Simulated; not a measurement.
# PHS+ (doublet): trial inputs and their diagnosis

2 inputs are run for PHS+ (doublet) as typed; the log has to tell whether the result can be used and what must change.

The runs use an electronic-structure code, Gaussian basis; the settings change from run to run.

12 further runs of the same task are left out: 1 for a mislabelled method, 5 that didn't finish, 6 set aside as unsound or not needed.

**1. The geometry**

The geometry is a PBE0/def2-TZVP stationary point (not a proven minimum) of the parent state, kept for this charge and spin.

3 atoms, charge 1, spin multiplicity 2.

Atoms are counted from 1 here; the program's logs count them from 0.

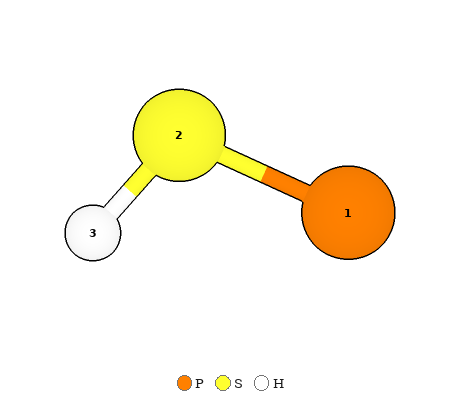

The structure; phosphorus orange, sulfur yellow, hydrogen white; atoms are numbered from 1 in the order of the file.

**2. Attempt 1**

File in.yaml:

```yaml
crystal:
  periodic: [false, false, false]
  atoms:
    - {symbol: P, position_ang: [0.000000, 0.037619, 1.017124]}
    - {symbol: S, position_ang: [0.000000, -0.074487, -0.938131]}
    - {symbol: H, position_ang: [0.000000, 1.213601, -1.411786]}
basis:
  gaussian: {orbitals: cc-pVDZ}
total_charge: 1
magnetization: {spin_polarized: false, initial_magnetization: 1}
correlation: {method: mp2, frozen_orbitals: {P: 9}}
```

Run with:

```sh
> dft run in.yaml --threads 1 --pin off --events-out ev --progress --plain --max-ram 2393MiB
```

Output:

```text
Functional definition: HF
  name "HF"
  cite "Fock, Z. Phys. 61, 126 (1930) doi:10.1007/BF01340294"
  parent pbe
  exchange = exact_x
  correlation = 0
Error: "frozen_orbitals" has no count for S
```

Run time: 0.03 s. Hardware: 1 thread of Arm Neoverse V1, shared host.

**Diagnosis.** The run was refused. The frozen-orbital counts are incomplete or too large. Cure: leave frozen_orbitals out, or give each element a count that its core has.

**3. Attempt 2**

File in.yaml:

```yaml
crystal:
  periodic: [false, false, false]
  atoms:
    - {symbol: P, position_ang: [0.000000, 0.037619, 1.017124]}
    - {symbol: S, position_ang: [0.000000, -0.074487, -0.938131]}
    - {symbol: H, position_ang: [0.000000, 1.213601, -1.411786]}
basis:
  gaussian: {orbitals: 6-31G}
total_charge: 1
magnetization: {spin_polarized: true, initial_magnetization: 5}
hamiltonian: {pseudopotentials: {relativity: scalar}}
correlation: {method: bccd, electrons: all}
output: {forces: true}
```

Same command.

Output (excerpt; [...] marks lines left out):

```text
Functional definition: HF
  name "HF"
  cite "Fock, Z. Phys. 61, 126 (1930) doi:10.1007/BF01340294"
  parent pbe
[...]
319 factors; integrals over basis functions are off by at most 3.0e-4 eV
[...]
mean field -20131.65141348 eV, -739.8245437219 hartree, gradient 1.4e-6 eV, S^2 8.755633; 2 other end points of the search recorded, 0 dependent functions left out
determinant -20131.65141348 eV, -739.8245437219 hartree, with singles and doubles -20133.55693411 eV, -739.8945703137 hartree
determinant -20129.82435557 eV, -739.7574005821 hartree, with singles and doubles -20131.85577470 eV, -739.8320538583 hartree
determinant -20129.36462553 eV, -739.7405058150 hartree, with singles and doubles -20131.24107716 eV, -739.8094641403 hartree
reference -20131.65141348 eV, -739.8245437219 hartree; 18, 13 occupied and 10, 15 virtual orbitals, 319 factors
second order -1.47027565 eV of doubles, -0.00000000 eV of singles
cycle   1  -1.90589910 eV  change   -3.8e-4 eV  update   7.2e-3
[...]
cycle  11  -1.90059768 eV  change   -2.6e-7 eV  update   8.8e-7
[...]
Total energy: -20133.55201116 eV, -739.8943893983 hartree
Relativity: scalar
Atom 0 at     0.000000     0.037619     1.017124 Å, force     0.000000     0.383359    17.002352 eV/Å
Atom 1 at     0.000000    -0.074487    -0.938131 Å, force     0.000000    -1.596644   -15.658360 eV/Å
Atom 2 at     0.000000     1.213601    -1.411786 Å, force     0.000000     1.213285    -1.343992 eV/Å
Dipole moment:    -0.000000     0.230118    -0.176474 e Å
```

Run time: 4.2 s. Hardware: 1 thread of Arm Neoverse V1, shared host.

Diagnosis: The run converged, which proves nothing about the input. Far too many unpaired electrons are asked for. Its energy belongs to the state of multiplicity 6, not to the doublet that was meant. Fix: set initial_magnetization to that of the wanted state.

**4. Summary**

```tsv
attempt	level	ended	cause	time
1	MP2 on ROHF/cc-pVDZ	refused	the frozen-orbital counts are incomplete or too large	0.03 s
2	BCCD on UHF/6-31G	converged	far too many unpaired electrons are asked for	4.2 s
```

1 refused, 1 converged. The input that converges on a wrong geometry or spin is the dangerous one: no error points at it, so geometry and ⟨S²⟩ have to be checked.
